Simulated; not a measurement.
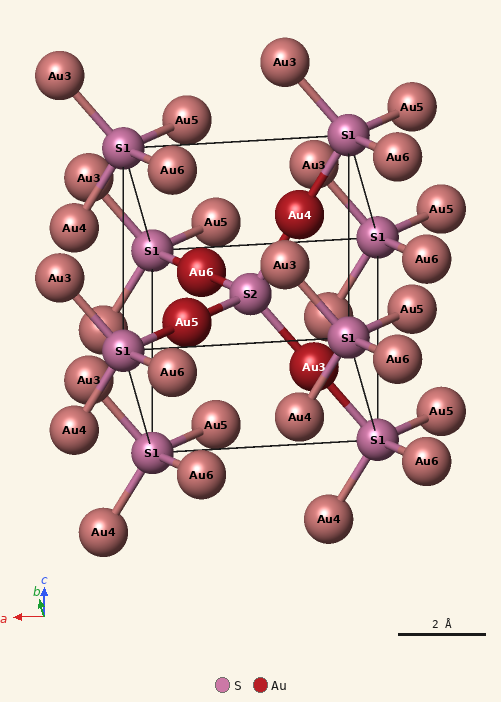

*The structure (ball-and-stick view of the cell of the calculation, seen at an oblique angle; neighbours outside the cell are drawn fainter; atoms are numbered from 1 in the order of the input). An atom can appear more than once, as a periodic image.*

Au2S: single-point calculation

Au2S (Pn-3m, 6 atoms in the cell), computed with DFT, PBE, plane waves, PAW, no spin polarisation.

The structure derives from an entry of the Crystallography Open Database. The geometry comes from this level: r2SCAN. It belongs to a series of runs on one base structure; here: low cutoff and coarse mesh. Figures and captions count atoms from 1; the log counts them from 0 in places.

## The input
```yaml
crystal:
  lattice:
    - [5.2798264197, 0.0, 0.0]
    - [0.0, 5.2798264197, 0.0]
    - [0.0, 0.0, 5.2798264197]
  atoms:
    - { symbol: S, position: [0.0, 0.0, 0.0] }
    - { symbol: S, position: [0.5, 0.5, 0.5] }
    - { symbol: Au, position: [0.25, 0.25, 0.25] }
    - { symbol: Au, position: [0.25, 0.75, 0.75] }
    - { symbol: Au, position: [0.75, 0.75, 0.25] }
    - { symbol: Au, position: [0.75, 0.25, 0.75] }
kpoints:
  mp_grid: { grid: [2, 2, 2] }
  band_path:
    path: [[0.0, 0.0, 0.0], [0.0, 0.5, 0.0], [0.5, 0.5, 0.0], [0.5, 0.5, 0.5]]
    npoints: 1
hamiltonian:
  xc: pbe
scf:
  occupations: { method: fermi_dirac, width: 0.02 }
  n_extra_bands: 5
output:
  forces: true
  stress: true
  eigenvalues: true
basis:
  ecutwfc: 260
```

Machine: 2 threads of Arm Neoverse V2, 24 GiB of memory available, shared host.

Command:
```bash
dft run input.yaml --threads 2 --pin off --max-ram 3686MiB --backend cpu --events-out ev --progress --plain --runs-dir out
```

## Log
```
Warning: basis.ecutwfc = 260 eV is below the records' recommended 420 eV, and the density's cutoff is lower with it unless basis.ecutrho_ratio is high enough to keep the records' density cutoff: compare with a run at a higher cutoff
scf.n_extra_bands = 5 over 44 filled bands (N_el = 88.0): the run solves 49 bands
Engine: dft, aarch64-unknown-linux-gnu
Pseudopotentials: kind: paw
Pseudopotential: S, paw, valence charge 6, recommended cutoff 420 eV (normal), S.paw
Pseudopotential: Au, paw, valence charge 19, recommended cutoff 420 eV (normal), Au.paw
Functional definition: PBE
  parameter kappa = 0.804
  parameter beta = 0.06672455060314922
  exchange = pbe_x(kappa = kappa, mu = beta*pi^2/3)
  correlation = pbe_c(beta = beta)
Crystal: 6 atoms, lattice volume = 147.183 Å³
Basis set: ecut = 260 eV, 1365 PW (Γ), exchange–correlation on 60×60×60 points (8 copies of the dense FFT grid, shifted against one another)
Bands: 49, of which v1, the nominal top of the filled ones, is band 44 counted from 1 (43 counted from 0)
Symmetry: 48 space group operations
Space group: Pn-3m (ITA 224), of the structure as read, at distance tolerance 5.3e-5 Å
k-points: 4 of 8
Non-local potential: S, projectors of the file, l = 0: 2, l = 1: 2, l = 2: 2
Non-local potential: Au, projectors of the file, l = 0: 3, l = 1: 2, l = 2: 2, l = 3: 1
PAW form: soft (Blöchl's): semilocal exchange-correlation on the pseudo side does not see the compensation charge
PAW one-centre angular grid: S, 110 points (default); XC on 64 Gauss nodes
PAW one-centre angular grid: Au, 590 points (default); XC on 64 Gauss nodes
Initial density: superposition of atomic densities (neutral atoms: chi_scale 0, normalization atom), corrected by the library's trained network
Initial wavefunctions: pseudopotential atomic-orbital guess
Functional: x = pbe(κ = 0.804, μ = 0.2195149727645171), c = pbe(β = 0.06672455060314922)
SCF iter   1: F=—  HF=-54397.997599 eV  |F-HF|=—  |Δ(HF+E_count)|=         —  Δρ=1.99e-2  dr2=2.47e-1  ethr=1.77e-3  ⟨swp⟩=6.0  Hψ=695  notcnv=0
preconditioner: auto → Resta (q_TF=auto, 2.504 Å⁻¹)  ε∞=10.0  [insulator: Δε(μ)=2.095 eV  Ē_g=7.647 eV  σ=0.020 eV  W_gap=1.00  n_scr=32 (ndim 8)  ℏωp=22.9 eV  f_vac=0.051  D(μ)=0.00/eV (n_scr^D=0)  ε∞_Penn≈10.0]
SCF iter   2: F=—  HF=-54397.932026 eV  |F-HF|=—  |Δ(HF+E_count)|=   6.56e-2  Δρ=8.06e-3  dr2=2.48e-2  ethr=2.81e-4  ⟨swp⟩=3.0  Hψ=422  notcnv=0  defer=4
SCF iter   3: F=—  HF=-54397.936052 eV  |F-HF|=—  |Δ(HF+E_count)|=   4.03e-3  Δρ=2.79e-3  dr2=4.26e-3  ethr=2.82e-5  ⟨swp⟩=2.0  Hψ=384  notcnv=0  defer=4
SCF iter   4: F=—  HF=-54397.937008 eV  |F-HF|=—  |Δ(HF+E_count)|=   9.56e-4  Δρ=1.84e-4  dr2=3.76e-5  ethr=4.84e-6  ⟨swp⟩=2.0  Hψ=305  notcnv=0  defer=4
SCF iter   5: F=—  HF=-54397.936578 eV  |F-HF|=—  |Δ(HF+E_count)|=   4.30e-4  Δρ=4.46e-5  dr2=3.25e-6  ethr=4.27e-8  ⟨swp⟩=2.0  Hψ=368  notcnv=0  defer=4
SCF iter   6: F=—  HF=-54397.936581 eV  |F-HF|=—  |Δ(HF+E_count)|=   2.60e-6  Δρ=1.32e-5  dr2=4.01e-7  ethr=3.69e-9  ⟨swp⟩=2.0  Hψ=297  notcnv=0  defer=4
SCF iter   7: F=-54397.936581 eV  HF=-54397.936581 eV  |F-HF|=7.79e-9  |Δ(HF+E_count)|=   1.45e-7  Δρ=2.00e-6  dr2=5.23e-9  ethr=1.14e-10  ⟨swp⟩=8.8  Hψ=792  notcnv=0
SCF 1 converged in 7 iterations: F = -54397.936581 eV  dr2 = 5.23e-9
  greatest PAW one-centre occupation: 1.003 electrons in one spin orbital (limit 2), on the Au atom at site 3 (counted from 0), in its partial waves of l = 1
```

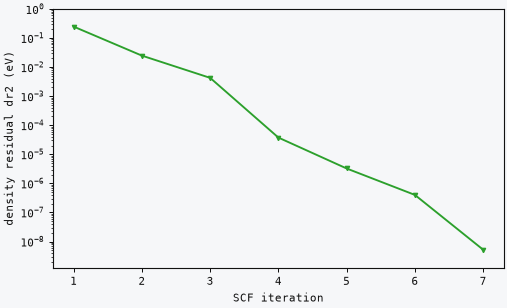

*Convergence of the self-consistent field: density residual dr2 against the SCF iteration.*

The residual falls at every step.

```
NSCF: frozen V_eff on 4 k-points
SCF converged after 7 iterations
Free energy (F): -54397.936581 eV
Harris-Foulkes:  -54397.936581 eV  (|F-HF|=7.79e-9)
Internal energy: -54397.936581 eV  (E = F + TS)
E sigma→0 (E₀):  -54397.936581 eV
Fermi energy:    9.976680 eV
--- Per-component energies (eV) ---
  E_band       = -1589.114254
  E_kinetic    = 2667.353923
  E_local      = -10901.724534  (includes V_loc(G=0)·N_el)
  E_nonlocal   = 322.033571
  E_hartree    = 4527.455754
  E_xc         = -1111.790840
  E_vxc        = -1282.397457  (∫ρ·V_xc dr)
  E_paw        = -40017.227477  (= ΣΔE_a)
  E_vpaw       = -1449.314429  (= ΣTr[D̂ρ^β])
  E_aug_tail   = 0.019776  (compensation charges beyond the density's cutoff)
  E_ewald      = -9884.056753
  E_smearing   = -0.000000  (= −TS)
  E_closure    = 0.000000  (closes the sum)
  Σ components = -54397.936581   (vs F -54397.936581, Δ=0.00e0)
--- Forces (eV/Å), atoms counted from 1 ---
  atom   1  S     -0.00000000     0.00000000     0.00000000
  atom   2  S     -0.00000000     0.00000000     0.00000000
  atom   3  Au    -0.00000000    -0.00000000     0.00000000
  atom   4  Au    -0.00000000    -0.00000000     0.00000000
  atom   5  Au    -0.00000000    -0.00000000     0.00000000
  atom   6  Au    -0.00000000    -0.00000000     0.00000000
  max |Σ_I F_I| component: 6.13e-24 eV/Å
--- Stress (GPa, compression-positive) ---
        3.922421       0.000000       0.000000
        0.000000       3.922421       0.000000
        0.000000       0.000000       3.922421
  P = ⅓ Tr σ = 3.9224 GPa (39.224 kbar)
--- Band table (eV) ---
  k-point 0: bands = ["-95.5302", "-95.5291", "-95.5291", "-95.5291", "-47.2100", "-47.1938", "-47.1938", "-47.1938", "-46.6617", "-46.6617", "-46.6512", "-46.6512", "-46.6512", "-46.6475", "-46.6475", "-46.6475", "-5.1719", "-3.8021", "2.2363", "2.2363", "2.2363", "5.3194", "5.5472", "5.5472", "5.5613", "5.5613", "5.5613", "6.1110", "6.1110", "6.1110", "6.6095", "6.6095", "6.6428", "6.6428", "6.6428", "6.6993", "6.6993", "6.6993", "7.2577", "7.2577", "7.2577", "8.8945", "8.8945", "8.8945", "11.0434", "11.0763", "11.0763", "15.2943", "15.2943"]
  k-point 1: bands = ["-95.5298", "-95.5298", "-95.5296", "-95.5296", "-47.2040", "-47.2040", "-47.2001", "-47.2001", "-46.6597", "-46.6597", "-46.6587", "-46.6587", "-46.6564", "-46.6564", "-46.6520", "-46.6520", "-4.5706", "-4.5706", "2.5821", "2.5821", "3.6935", "3.6935", "4.2512", "4.2512", "5.8397", "5.8397", "6.0138", "6.0138", "6.2981", "6.2981", "6.4040", "6.4040", "6.7341", "6.7341", "6.7408", "6.7408", "6.8184", "6.8184", "7.0682", "7.0682", "8.2536", "8.2536", "8.5093", "8.5093", "13.0947", "13.0947", "13.3619", "13.3619", "13.6150"]
  k-point 2: bands = ["-95.5289", "-95.5289", "-95.5289", "-95.5289", "-47.1981", "-47.1981", "-47.1951", "-47.1951", "-46.6530", "-46.6530", "-46.6509", "-46.6509", "-46.6500", "-46.6500", "-46.6493", "-46.6493", "-4.5467", "-4.5467", "2.4039", "2.4039", "3.7082", "3.7082", "4.5150", "4.5150", "5.9882", "5.9882", "5.9913", "5.9913", "6.0921", "6.0921", "6.4429", "6.4429", "6.6390", "6.6390", "6.8257", "6.8257", "6.9025", "6.9025", "7.2984", "7.2984", "8.2518", "8.2518", "8.3473", "8.3473", "11.4898", "11.4898", "13.0351", "13.0351", "14.9538"]
  k-point 3: bands = ["-95.5291", "-95.5291", "-95.5291", "-95.5291", "-47.2053", "-47.1953", "-47.1953", "-47.1953", "-46.6561", "-46.6561", "-46.6561", "-46.6501", "-46.6501", "-46.6496", "-46.6496", "-46.6496", "-5.0631", "-3.8597", "2.2925", "2.2925", "2.2925", "5.5282", "5.5282", "5.5282", "5.6355", "5.6355", "5.6355", "5.6753", "5.6753", "6.4280", "6.4280", "6.4280", "6.4389", "6.4389", "6.4389", "6.7982", "6.7982", "6.7982", "7.2181", "7.2181", "7.9178", "8.2252", "8.2252", "8.2252", "12.5666", "12.5666", "12.5666", "13.9608", "14.5052"]
```

## File bands.tsv
```
# k_distance	band_0	band_1	band_2	band_3	band_4	band_5	band_6	band_7	band_8	band_9	band_10	band_11	band_12	band_13	band_14	band_15	band_16	band_17	band_18	band_19	band_20	band_21	band_22	band_23	band_24	band_25	band_26	band_27	band_28	band_29	band_30	band_31	band_32	band_33	band_34	band_35	band_36	band_37	band_38	band_39	band_40	band_41	band_42	band_43	band_44	band_45	band_46	band_47	band_48
# fermi_ev = 9.976680
# lock_threshold_ev = 1e-6
# [0, 0, 0] at k_distance = 0.000000
# [0, 0.5, 0] at k_distance = 0.595018
# [0.5, 0.5, 0] at k_distance = 1.190036
# [0.5, 0.5, 0.5] at k_distance = 1.785055
# levels_relative_to = fermi_ev
# free_energy_ev = -54397.936581
# largest_residual_norms_ev = 3.366e-4 4.715e-4 3.810e-4 4.287e-4 4.910e-4 5.858e-4 4.883e-4 5.502e-4 4.356e-4 4.820e-4 4.985e-4 4.909e-4 5.194e-4 4.252e-4 4.477e-4 5.601e-4 4.707e-4 6.980e-4 6.603e-4 7.668e-4 8.653e-4 8.819e-4 3.851e-4 6.085e-4 6.170e-4 7.820e-4 6.732e-4 8.201e-4 5.733e-4 6.431e-4 3.427e-4 3.916e-4 3.850e-4 5.584e-4 4.599e-4 5.228e-4 5.153e-4 5.576e-4 6.891e-4 7.350e-4 1.147e-3 1.263e-3 6.225e-4 6.938e-4 1.040e-3 1.069e-3 1.775e-3 1.229e-3 3.980e-4
0.000000	-105.506866	-105.505741	-105.505741	-105.505741	-57.186672	-57.170512	-57.170512	-57.170512	-56.638405	-56.638405	-56.627918	-56.627918	-56.627918	-56.624135	-56.624135	-56.624135	-15.148604	-13.778827	-7.740377	-7.740377	-7.740377	-4.657270	-4.429496	-4.429496	-4.415367	-4.415367	-4.415367	-3.865718	-3.865718	-3.865718	-3.367139	-3.367139	-3.333882	-3.333882	-3.333882	-3.277356	-3.277356	-3.277356	-2.719029	-2.719029	-2.719029	-1.082167	-1.082167	-1.082167	1.066735	1.099593	1.099593	5.317570	5.317570
0.595018	-105.506522	-105.506522	-105.506248	-105.506248	-57.180657	-57.180657	-57.176744	-57.176744	-56.636419	-56.636419	-56.635338	-56.635338	-56.633068	-56.633068	-56.628694	-56.628694	-14.547295	-14.547295	-7.394579	-7.394579	-6.283189	-6.283189	-5.725435	-5.725435	-4.137009	-4.137009	-3.962866	-3.962866	-3.678577	-3.678577	-3.572674	-3.572674	-3.242576	-3.242576	-3.235856	-3.235856	-3.158285	-3.158285	-2.908504	-2.908504	-1.723112	-1.723112	-1.467421	-1.467421	3.118040	3.118040	3.385208	3.385208	3.638346
1.190036	-105.505581	-105.505581	-105.505564	-105.505564	-57.174743	-57.174743	-57.171786	-57.171786	-56.629636	-56.629636	-56.627595	-56.627595	-56.626632	-56.626632	-56.625998	-56.625998	-14.523381	-14.523381	-7.572828	-7.572828	-6.268460	-6.268460	-5.461671	-5.461671	-3.988476	-3.988476	-3.985378	-3.985378	-3.884606	-3.884606	-3.533799	-3.533799	-3.337712	-3.337712	-3.150933	-3.150933	-3.074208	-3.074208	-2.678324	-2.678324	-1.724911	-1.724911	-1.629387	-1.629387	1.513109	1.513109	3.058426	3.058426	4.977139
1.785055	-105.505772	-105.505759	-105.505759	-105.505759	-57.181948	-57.172024	-57.172024	-57.172024	-56.632811	-56.632811	-56.632811	-56.626742	-56.626742	-56.626238	-56.626238	-56.626238	-15.039827	-13.836383	-7.684218	-7.684218	-7.684218	-4.448514	-4.448514	-4.448514	-4.341173	-4.341173	-4.341173	-4.301383	-4.301383	-3.548654	-3.548654	-3.548654	-3.537799	-3.537799	-3.537799	-3.178472	-3.178472	-3.178472	-2.758543	-2.758543	-2.058907	-1.751440	-1.751440	-1.751440	2.589929	2.589929	2.589929	3.984168	4.528525
```

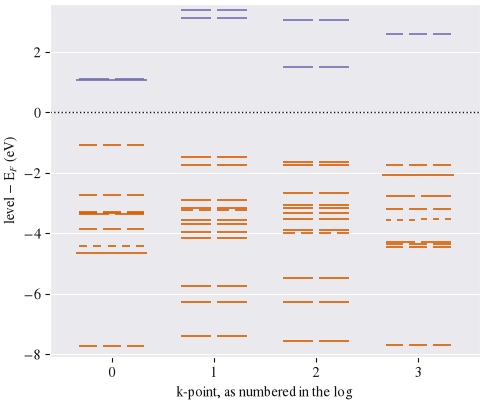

*Kohn–Sham levels near the Fermi level (dotted) at the few k-points that the log prints; levels within 0.02 eV of each other stand side by side.*

Among these points the highest filled and lowest empty levels are 2.15 eV apart, which is the gap on the mesh.

## Results in brief

- outcome: converged
- space group (tolerance 0.01 Å): Pn-3m (224)
- electrons treated: 88
- free energy: −54397.9366 eV
- Fermi energy: 9.977 eV
- gap on the k-point mesh: 2.15 eV
- pressure: 3.92 GPa
- largest force (length of the vector): under 0.001 eV/Å
- wall time: 0.85 s (CPU time 1.5 s)
- peak memory: 0.3 GiB

## Notes

Warnings of the run: the cutoff is below the recommended one. Spin–orbit coupling is left out, which matters for Au.
